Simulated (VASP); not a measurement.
# Bands of InSe along high-symmetry lines

InSe, hexagonal, space group P6̄m2 (No. 187); a = 4.047 Å and c = 18.052 Å. These bands were calculated in VASP with the PBEsol functional and spin–orbit coupling (5 × 5 × 1 k-points). Dots are the computed points. Zero is the top of the valence band.

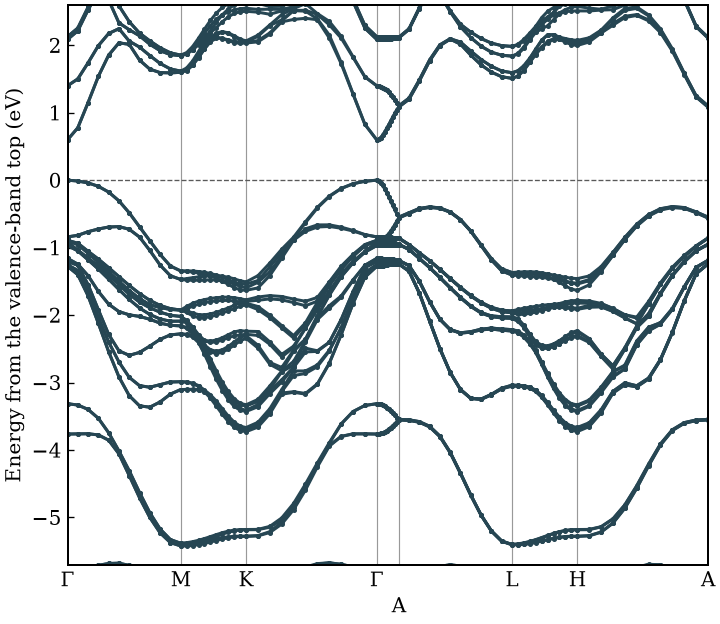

Both band edges lie at Γ on this path. The smallest gap on the path, 0.60 eV, is a vertical one to within 0.01 eV. PBEsol as a rule gives too small a gap, so the measured one is probably larger.

| point | highest filled (eV) | lowest empty (eV) | difference (eV) |
| --- | --- | --- | --- |
| Γ | 0.00 | 0.60 | 0.60 |
| M | −1.35 | 1.60 | 2.95 |
| K | −1.51 | 2.03 | 3.54 |
| A | −0.55 | 1.08 | 1.63 |
| L | −1.37 | 1.51 | 2.88 |
| H | −1.46 | 2.00 | 3.46 |

The run (VASP, SCF and bands, PBEsol, spin-orbit, InSe, 8 atoms, k-mesh 5×5×1, cutoff 400 eV) took 4.9 min on 8 MPI ranks of Intel Xeon 6975P-C (Granite Rapids), shared host.
